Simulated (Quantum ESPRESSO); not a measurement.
# X-ray absorption near the K edge of P: what the core hole does

P (space group R3̄m, No. 166); a = 3.451 Å and c = 9.389 Å. The absorbing P atom has three P at 2.29 Å as nearest neighbours. The P K edge was computed with LDA in Quantum ESPRESSO's XSpectra, from dipole transitions into the empty bands. The lines are broadened by a Lorentzian of 0.4 eV half width that widens to 1.75 eV at 25 eV.

Both curves are for the same site and scaled to the same mean over the first 20 eV, so a change of the whole doesn't show. Each counts energy from its own Fermi level.

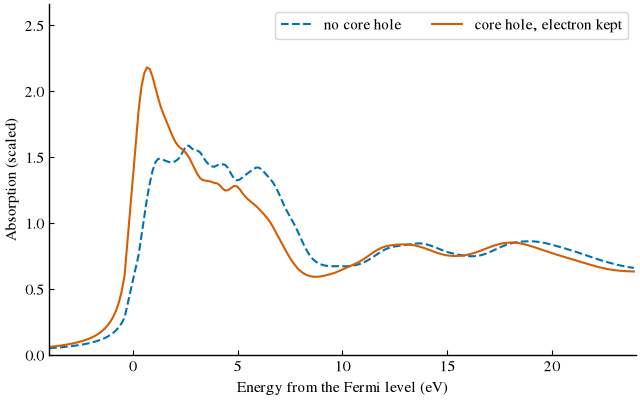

With the hole, the first 6 eV of the scaled curve hold 10 % more weight than without it. Point by point the curves differ by up to 52 % of the greatest height. A strong maximum moves from 1.3 to 0.7 eV and grows to 1.5 times its height. The holes repeat every 6.0 Å, close enough that they may still act on each other. The structure is taken as given: this run doesn't tell whether it is the form that the compound takes at room conditions.

The underlying crystal structure is not the ambient form of P, or its cell was measured under non-ambient conditions.

What the underlying runs cost (LDA, P, cutoff 40 Ry), all on 4 MPI ranks of Arm Neoverse V2, shared host:

| program | run | atoms | k-mesh | core hole | wall time |
| --- | --- | --- | --- | --- | --- |
| Quantum ESPRESSO's pw.x | SCF | 2 | 9×9×9 | – | 3.1 s |
| Quantum ESPRESSO's xspectra.x | absorption spectrum | 2 | 10×10×10 | – | 53 s |
| Quantum ESPRESSO's pw.x | SCF | 12 | 5×5×5 | XCH | 38 s |
| Quantum ESPRESSO's xspectra.x | absorption spectrum | 12 | 5×6×6 | XCH | 3.6 min |

Each time is that of one step. Some steps read the files of earlier runs, which need not all be listed here.

[This study's Quantum ESPRESSO runs used version 7.5.]
